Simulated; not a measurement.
# Sr_i in SrAl₂S₄: formation energy and charge states

A Sr interstitial, placed in a void with 6 neighbours (Sr_i) in SrAl₂S₄ (Cccm), in a supercell of 56 atoms. The total energies were computed with PBEsol. Formation energies are given with chemical potentials of the pure elements. For Sr this is the Sr-rich limit, where the defect costs the least; other conditions shift all charge states alike. The solid line is the lowest formation energy, dotted lines continue each charge state, and the slope is the charge.

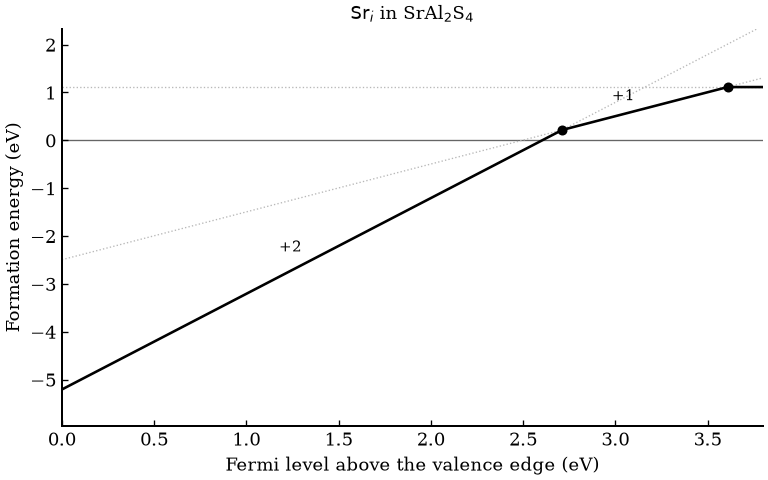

## Questions

1. Which charge state is the lowest with the Fermi level 2.3 eV above the valence edge, and what does the defect cost there?
2. Where is the level ε(+1/0)?
3. Does it act as a donor or an acceptor when the Fermi level is in the middle of the gap?

## Answers

1. +2, at −0.61 eV.
2. 3.61 eV above the valence edge, which is 0.19 eV below the conduction edge.
3. As a donor: it is positively charged.

Levels within about 0.2 eV of a band edge can't be told from shallow ones in a cell of 56 atoms. Where a line runs below zero the crystal would take up the defect until the Fermi level has moved. Charge states from +2 to −1 were run. In charge state −1 carriers would sit in a band of the host, so it is left out. Only this site was run; in some charge states another one may be lower. Charged states carry corrections for the periodic images and the potential's zero, of up to 1.43 eV. PBEsol gives a gap of 3.80 eV, probably less than the measured one, and it can misplace deep levels by an eV or more. Whether SrAl₂S₄ takes this structure at room conditions isn't tested here.

Wall times in the study that this comes from, which may hold more runs than are used here, all on 4 threads of Intel Xeon 6975P-C (Granite Rapids), shared host:

| run | level | formula | atoms | charge | k-mesh | cutoff | runs | wall time |
| --- | --- | --- | --- | --- | --- | --- | --- | --- |
| relaxation of atoms | PBEsol, spin-polarised | Sr9Al16S32 | 57 | -1 | 1×1×1 | 420 eV | 1 | 2 min |
| relaxation of atoms | PBEsol | Sr9Al16S32 | 57 | 0 | 1×1×1 | 420 eV | 1 | 62 s |
| relaxation of atoms | PBEsol, spin-polarised | Sr9Al16S32 | 57 | +1 | 1×1×1 | 420 eV | 1 | 87 s |
| relaxation of atoms | PBEsol | Sr9Al16S32 | 57 | +2 | 1×1×1 | 420 eV | 1 | 47 s |
| relaxation of atoms | PBEsol, spin-polarised | Sr9Al16S32 | 57 | 0 | 1×1×1 | 420 eV | 1 | 94 s |
| relaxation of atoms | PBEsol | SrAl2S4 | 28 | 0 | 1×1×2 | 420 eV | 1 | 6 s |
| SCF and bands | PBEsol | SrAl2S4 | 14 | 0 | 6×6×3 | 420 eV | 2 | 68 to 78 s each |
| SCF and fields at the nuclei, from a saved state | PBEsol, spin-polarised | Sr9Al16S32 | 57 | -1 | 2×2×2 | 420 eV | 1 | 2 min |
| SCF, from a saved state | PBEsol | Sr9Al16S32 | 57 | 0 | 2×2×2 | 420 eV | 4 | 35 to 50 s each |
| SCF and fields at the nuclei, from a saved state | PBEsol, spin-polarised | Sr9Al16S32 | 57 | +1 | 2×2×2 | 420 eV | 1 | 1.7 min |
| SCF, from a saved state | PBEsol | Sr9Al16S32 | 57 | +2 | 2×2×2 | 420 eV | 1 | 38 s |
| SCF and fields at the nuclei, from a saved state | PBEsol, spin-polarised | Sr9Al16S32 | 57 | 0 | 2×2×2 | 420 eV | 1 | 1.9 min |
| SCF | PBEsol | SrAl2S4 | 28 | 0 | 2×2×4 | 420 eV | 1 | 12 s |
| place-levels (post-processing) | PBEsol | Sr9Al16S32 | 57 | 0 | – | – | 1 | 0.38 s |

Each time is that of one step. Some steps read the files of earlier runs, which need not all be listed here.
